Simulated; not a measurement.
## Geometry relaxation, with input and output: C11H10O3Ti (charge −1) (part 1 of 2)

- system: C11H10O3Ti (TiCp2(CO3)), charge −1, multiplicity 2
- method: UKS r2SCAN-D4/def2-SVP

The geometry: r2SCAN-D4/def2-SVP start. Figures and captions count atoms from 1; the log counts them from 0 in places.

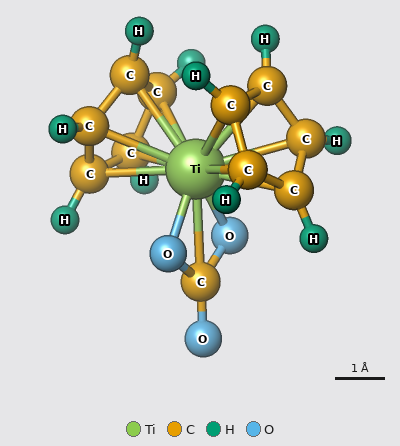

Fig. 1: The structure as given in the input (ball-and-stick view, seen at a tilt). Sticks mark near contacts.

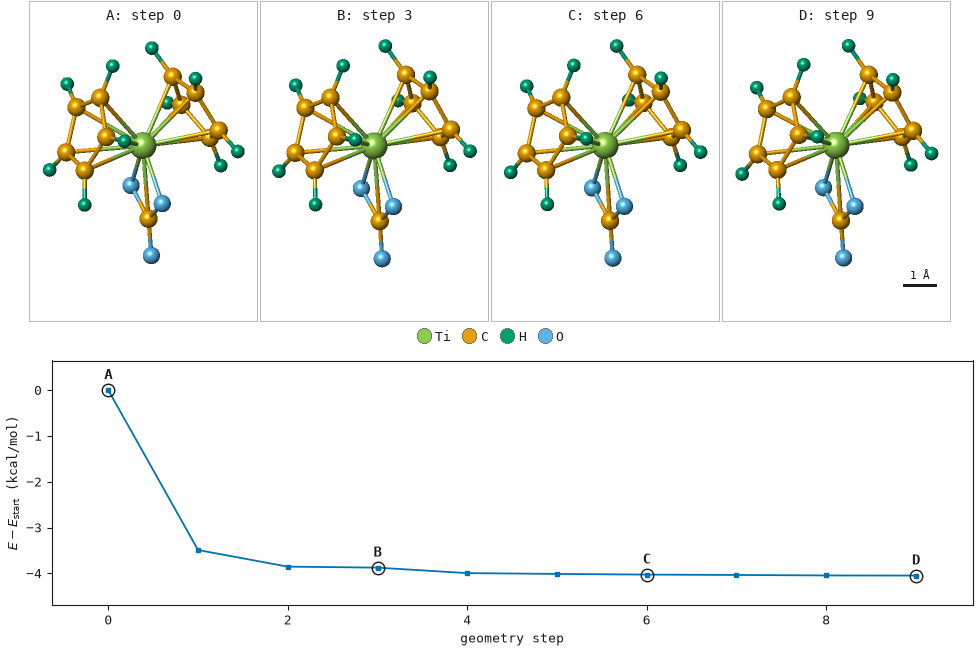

Fig. 2: Frames of the relaxation (ball-and-stick view, seen at a tilt) above the curves, on which the letters mark them (the first geometry is step 0 here and step 1 in the log).

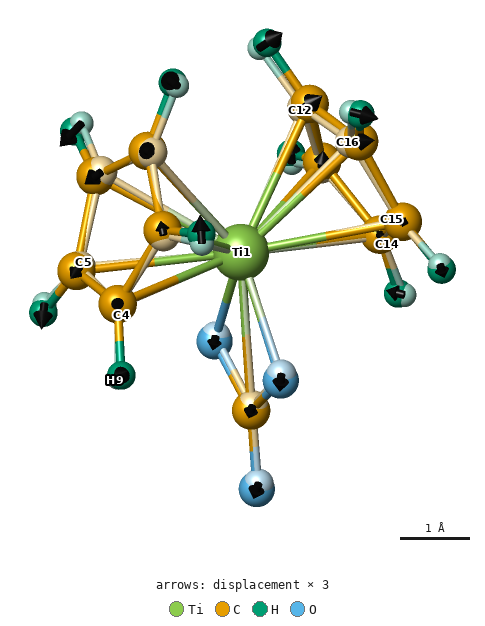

Fig. 3: Start (faint) and end (solid) with the displacements as black arrows, magnified 3 times (ball-and-stick view, seen at a tilt). The two geometries are laid on each other by the best rigid fit. After 9 geometry steps the energy has fallen by 4.05 kcal/mol. Largest force component: 1.5 eV/Å at the start, 0.017 eV/Å at the end. The atom that moves furthest after the best rigid fit is H17 (0.19 Å). Largest moves by element: H 0.19 Å, C 0.14 Å, O 0.10 Å, Ti 0.01 Å. Among the contacts that change: Ti1–C16 2.368 → 2.458 Å, Ti1–O22 1.933 → 2.007 Å, Ti1–C23 2.383 → 2.456 Å, Ti1–C12 2.383 → 2.445 Å. Among the angles that change: Ti1–C14–H19 117.0° → 113.9°, Ti1–C15–C16 71.9° → 74.5°, Ti1–C13–C12 72.3° → 74.8°. (Atoms are counted from 1 in the order of the input.)

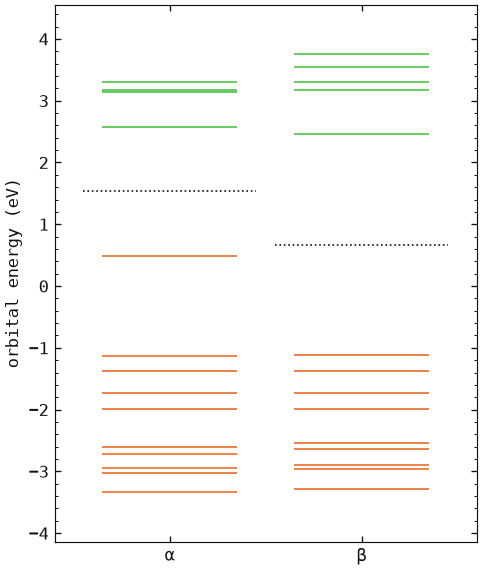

Fig. 4: Orbital energies near the frontier for α and β spins; the dotted line parts filled from empty levels, and levels within 0.02 eV of each other stand side by side. α: highest filled 0.49 eV, lowest empty 2.57 eV, 2.08 eV apart; β: highest filled −1.12 eV, lowest empty 2.46 eV, 3.58 eV apart.

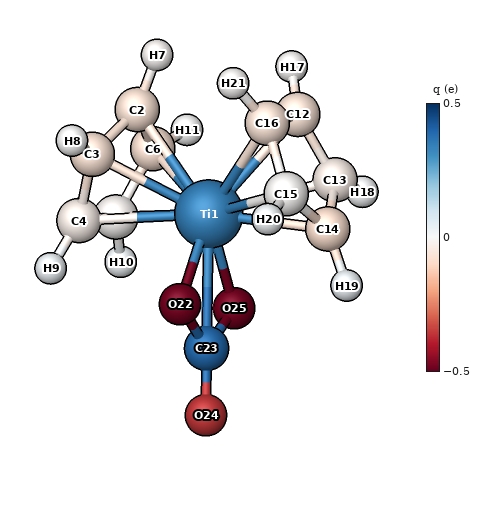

Fig. 5: Mulliken charges, as the colour of each atom (ball-and-stick view, seen at a tilt; atoms are numbered from 1 in the order of the input). By element: Ti +0.34, C −0.08 to +0.39, H −0.01 to +0.03 and O −0.48 to −0.35 e.

The input and output of the run follow.

**The input**
```yaml
crystal:
  periodic: [false, false, false]
  atoms:
    - {symbol: Ti, position_ang: [0.275089, 0.002113, 0.003240]}
    - {symbol: C, position_ang: [-1.650954, 0.176612, 1.440006]}
    - {symbol: C, position_ang: [-0.728518, 1.180718, 1.824471]}
    - {symbol: C, position_ang: [0.437428, 0.537068, 2.326282]}
    - {symbol: C, position_ang: [0.246957, -0.858189, 2.223351]}
    - {symbol: C, position_ang: [-1.038481, -1.086924, 1.654141]}
    - {symbol: H, position_ang: [-2.643986, 0.344500, 1.023636]}
    - {symbol: H, position_ang: [-0.875590, 2.259182, 1.741435]}
    - {symbol: H, position_ang: [1.347439, 1.038223, 2.653338]}
    - {symbol: H, position_ang: [0.985637, -1.622882, 2.460297]}
    - {symbol: H, position_ang: [-1.478105, -2.061444, 1.434544]}
    - {symbol: C, position_ang: [-1.483740, -0.609510, -1.483780]}
    - {symbol: C, position_ang: [-0.294059, -1.180705, -1.998441]}
    - {symbol: C, position_ang: [0.574117, -0.124319, -2.375602]}
    - {symbol: C, position_ang: [-0.071059, 1.100689, -2.088279]}
    - {symbol: C, position_ang: [-1.342592, 0.807704, -1.527442]}
    - {symbol: H, position_ang: [-2.346821, -1.158599, -1.107635]}
    - {symbol: H, position_ang: [-0.054561, -2.243961, -2.044998]}
    - {symbol: H, position_ang: [1.594880, -0.239052, -2.740412]}
    - {symbol: H, position_ang: [0.368410, 2.091477, -2.205943]}
    - {symbol: H, position_ang: [-2.080711, 1.539235, -1.197761]}
    - {symbol: O, position_ang: [1.858430, 1.110480, 0.024644]}
    - {symbol: C, position_ang: [2.657555, 0.028018, -0.003189]}
    - {symbol: O, position_ang: [3.861257, 0.041050, -0.009503]}
    - {symbol: O, position_ang: [1.881977, -1.071494, -0.026377]}
basis:
  gaussian: {orbitals: def2-SVP}
total_charge: -1
magnetization: {spin_polarized: true, initial_magnetization: 1}
hamiltonian: {xc: r2scan, dispersion: d4}
scf: {lower_state_search: "off"}
output: {orbitals: {seedname: orbitals}}
relax: {f_tol: 0.03, max_steps: 70}
```

Launch command:
```bash
dft run in.yaml --threads 2 --pin off --events-out ev --progress --plain --max-ram 32768MiB --backend cuda --devices 0, --max-vram 18GiB
```

**Log**
```
Functional definition: r2SCAN
  name "r2SCAN"
  cite "Furness, Kaplan, Ning, Perdew & Sun, J. Phys. Chem. Lett. 11, 8208 (2020) doi:10.1021/acs.jpclett.0c02405"
  cite "Furness, Kaplan, Ning, Perdew & Sun, J. Phys. Chem. Lett. 11, 9248 (2020) doi:10.1021/acs.jpclett.0c03077"
  parent r2scan
  parameter k0 = 0.174
  parameter k1 = 0.065
  parameter a1 = 4.9479
  exchange = r2scan_x(k0 = k0, k1 = k1, a1 = a1)
  correlation = r2scan_c
these checks for a lower state are left out or cut short: stability, starts, cluster_reference, orbital_swaps, neighbouring_geometries, increment
3127 factors; their error is unknown
mean field evaluation 1: about -40784.0152 eV, gradient 6.7e1 eV
mean field evaluation 2: about -40348.8458 eV, gradient 3.3e2 eV
mean field evaluation 4: about -40733.5534 eV, gradient 1.4e2 eV
mean field evaluation 8: about -40805.5926 eV, gradient 4.6e-1 eV
mean field -40805.59372617 eV, -1499.5779104120 hartree, gradient 1.2e-6 eV, S^2 0.754720; 0 other end points of the search recorded, 0 dependent functions left out
the calculation of the forces begins
reference -40805.59376562 eV, -1499.5779118618 hartree; 62, 61 occupied and 215, 216 virtual orbitals, 3127 factors
relax step   1: F+E_penalty+E_count = -40805.87614714 eV  Δ(F+E_penalty+E_count) = +0.000e0 eV  max|allowed force component| = 1.466e0 eV/Å  Δτ_max = 0.0000 Å  (45 SCF iters, accepted)
these checks for a lower state are left out or cut short: stability, starts, cluster_reference, orbital_swaps, neighbouring_geometries, increment
3127 factors; their error is unknown
mean field evaluation 16: about -40805.9053 eV, gradient 1.5e-1 eV
mean field -40805.74930528 eV, -1499.5836278388 hartree, gradient 2.0e-6 eV, S^2 0.755548; 0 other end points of the search recorded, 0 dependent functions left out
[... from here on the field's lines of each further geometry are left out, up to the last ...]
relax step   2: F+E_penalty+E_count = -40806.02753719 eV  Δ(F+E_penalty+E_count) = -1.514e-1 eV  max|allowed force component| = 6.834e-1 eV/Å  Δτ_max = 0.0845 Å  (31 SCF iters, accepted)
relax step   3: F+E_penalty+E_count = -40806.04324668 eV  Δ(F+E_penalty+E_count) = -1.571e-2 eV  max|allowed force component| = 3.352e-1 eV/Å  Δτ_max = 0.0508 Å  (26 SCF iters, accepted)
relax step   4: F+E_penalty+E_count = -40806.04420321 eV  Δ(F+E_penalty+E_count) = -9.565e-4 eV  max|allowed force component| = 4.396e-1 eV/Å  Δτ_max = 0.0215 Å  (26 SCF iters, accepted)
relax step   5: F+E_penalty+E_count = -40806.04939858 eV  Δ(F+E_penalty+E_count) = -5.195e-3 eV  max|allowed force component| = 7.962e-2 eV/Å  Δτ_max = 0.0169 Å  (25 SCF iters, accepted)
relax step   6: F+E_penalty+E_count = -40806.05014486 eV  Δ(F+E_penalty+E_count) = -7.463e-4 eV  max|allowed force component| = 3.886e-2 eV/Å  Δτ_max = 0.0098 Å  (26 SCF iters, accepted)
relax step   7: F+E_penalty+E_count = -40806.05078415 eV  Δ(F+E_penalty+E_count) = -6.393e-4 eV  max|allowed force component| = 3.506e-2 eV/Å  Δτ_max = 0.0204 Å  (25 SCF iters, accepted)
relax step   8: F+E_penalty+E_count = -40806.05113851 eV  Δ(F+E_penalty+E_count) = -3.544e-4 eV  max|allowed force component| = 5.849e-2 eV/Å  Δτ_max = 0.0189 Å  (26 SCF iters, accepted)
the calculation of the forces begins
reference -40805.77359153 eV, -1499.5845203419 hartree; 62, 61 occupied and 215, 216 virtual orbitals, 3127 factors
relax step   9: F+E_penalty+E_count = -40806.05157984 eV  Δ(F+E_penalty+E_count) = -4.413e-4 eV  max|allowed force component| = 4.746e-2 eV/Å  Δτ_max = 0.0360 Å  (25 SCF iters, accepted)
these checks for a lower state are left out or cut short: stability, starts, cluster_reference, orbital_swaps, neighbouring_geometries, increment
3127 factors; their error is unknown
mean field -40805.77376312 eV, -1499.5845266478 hartree, gradient 4.0e-6 eV, S^2 0.755714; 0 other end points of the search recorded, 0 dependent functions left out
the calculation of the forces begins
reference -40805.77380267 eV, -1499.5845281012 hartree; 62, 61 occupied and 215, 216 virtual orbitals, 3127 factors
relax step  10: F+E_penalty+E_count = -40806.05169586 eV  Δ(F+E_penalty+E_count) = -1.160e-4 eV  max|allowed force component| = 1.697e-2 eV/Å  Δτ_max = 0.0136 Å  (26 SCF iters, accepted)
Total energy: -40806.05173541 eV, -1499.5947419411 hartree
Atom 0 at     0.268585    -0.003741    -0.003586 Å, force     0.007916    -0.000980     0.000115 eV/Å
Atom 1 at    -1.642942     0.066239     1.439506 Å, force     0.002820    -0.001977    -0.006089 eV/Å
Atom 2 at    -0.790701     1.141529     1.815803 Å, force     0.000291    -0.001644     0.002479 eV/Å
Atom 3 at     0.399071     0.573695     2.350854 Å, force     0.000097    -0.002588    -0.002607 eV/Å
Atom 4 at     0.288369    -0.833499     2.289176 Å, force     0.001693     0.003080    -0.003383 eV/Å
Atom 5 at    -0.968783    -1.158576     1.713150 Å, force    -0.003737     0.004226     0.000574 eV/Å
Atom 6 at    -2.636055     0.165606     1.000690 Å, force     0.003019    -0.000222     0.001310 eV/Å
Atom 7 at    -1.006609     2.206310     1.714778 Å, force     0.000046    -0.004623     0.001248 eV/Å
Atom 8 at     1.289512     1.128314     2.645131 Å, force    -0.004053    -0.000538    -0.000480 eV/Å
Atom 9 at     1.082238    -1.541350     2.525894 Å, force    -0.004321     0.001049    -0.000111 eV/Å
Atom 10 at    -1.345814    -2.162974     1.512665 Å, force     0.002563     0.003396     0.002309 eV/Å
Atom 11 at    -1.562021    -0.510995    -1.543540 Å, force     0.000214     0.004434     0.005366 eV/Å
Atom 12 at    -0.385519    -1.155449    -2.001823 Å, force     0.002031    -0.000349     0.001133 eV/Å
Atom 13 at     0.545954    -0.140558    -2.360201 Å, force     0.001531     0.003121     0.002875 eV/Å
Atom 14 at    -0.056589     1.122295    -2.124532 Å, force     0.003074    -0.003237    -0.000897 eV/Å
Atom 15 at    -1.356882     0.895894    -1.612876 Å, force    -0.002618    -0.002815     0.001927 eV/Å
Atom 16 at    -2.455485    -1.009375    -1.164539 Å, force     0.001073    -0.000103    -0.002344 eV/Å
Atom 17 at    -0.202698    -2.229989    -2.034769 Å, force    -0.002635     0.002279    -0.001577 eV/Å
Atom 18 at     1.575855    -0.306447    -2.675495 Å, force    -0.003482    -0.000779    -0.000335 eV/Å
Atom 19 at     0.439702     2.087487    -2.226581 Å, force    -0.003538    -0.001745    -0.000353 eV/Å
Atom 20 at    -2.060834     1.662965    -1.284519 Å, force     0.001552    -0.000627    -0.001651 eV/Å
Atom 21 at     1.953201     1.086465     0.026640 Å, force    -0.008614    -0.001841     0.000406 eV/Å
Atom 22 at     2.724770     0.000884     0.007171 Å, force     0.016970     0.001832     0.001590 eV/Å
Atom 23 at     3.947311     0.002594     0.003346 Å, force    -0.003187    -0.000810    -0.000768 eV/Å
Atom 24 at     1.956365    -1.087334    -0.012320 Å, force    -0.008703     0.001459    -0.000736 eV/Å
Dipole moment:    -1.502299     0.003143    -0.007461 e Å
Checks for a lower state left out: stability, starts, cluster_reference, orbital_swaps, neighbouring_geometries, increment
```

**Trajectory as extended XYZ (Å, eV, eV/Å), 9 of the 10 frames kept, from step=1 to step=10**
```
25
Properties=species:S:1:pos:R:3:forces:R:3 step=1 energy=-40805.87615
Ti    0.2751    0.0021    0.0032   -1.4661   0.0391  -0.0264
C    -1.6510    0.1766    1.4400    0.0662  -0.0980   0.0003
C    -0.7285    1.1807    1.8245    0.0251   0.3333   0.0853
C     0.4374    0.5371    2.3263   -0.1169  -0.0770   0.1702
C     0.2470   -0.8582    2.2234   -0.2590  -0.0457   0.2353
C    -1.0385   -1.0869    1.6541    0.0510  -0.2909   0.3201
H    -2.6440    0.3445    1.0236    0.0074  -0.0017  -0.0600
H    -0.8756    2.2592    1.7414   -0.0026  -0.0097   0.0243
H     1.3474    1.0382    2.6533    0.0202  -0.0079  -0.0615
H     0.9856   -1.6229    2.4603    0.0157   0.0047  -0.0581
H    -1.4781   -2.0614    1.4345    0.0174  -0.0084   0.0035
C    -1.4837   -0.6095   -1.4838   -0.0532   0.1214  -0.3028
C    -0.2941   -1.1807   -1.9984   -0.1896  -0.2621  -0.0350
C     0.5741   -0.1243   -2.3756   -0.0127   0.0308  -0.0202
C    -0.0711    1.1007   -2.0883   -0.3161   0.1981  -0.1030
C    -1.3426    0.8077   -1.5274   -0.0608   0.0483  -0.4570
H    -2.3468   -1.1586   -1.1076    0.0026  -0.0074   0.0694
H    -0.0546   -2.2440   -2.0450   -0.0129   0.0083   0.0108
H     1.5949   -0.2391   -2.7404    0.0131   0.0009   0.0651
H     0.3684    2.0915   -2.2059   -0.0028  -0.0064   0.0387
H    -2.0807    1.5392   -1.1978    0.0113   0.0186   0.0543
O     1.8584    1.1105    0.0246    1.1715  -0.0405  -0.0063
C     2.6576    0.0280   -0.0032   -1.3313  -0.0109   0.0135
O     3.8613    0.0411   -0.0095    1.2578   0.0135  -0.0132
O     1.8820   -1.0715   -0.0264    1.1647   0.0498   0.0526
```

Cost: the r2SCAN-D4/def2-SVP relaxation behind this (25 atoms in its input) needed 42 s on one NVIDIA H100 GPU, with 2 threads of AMD EPYC 7R13. The host and GPU were shared, and the program was a development build.
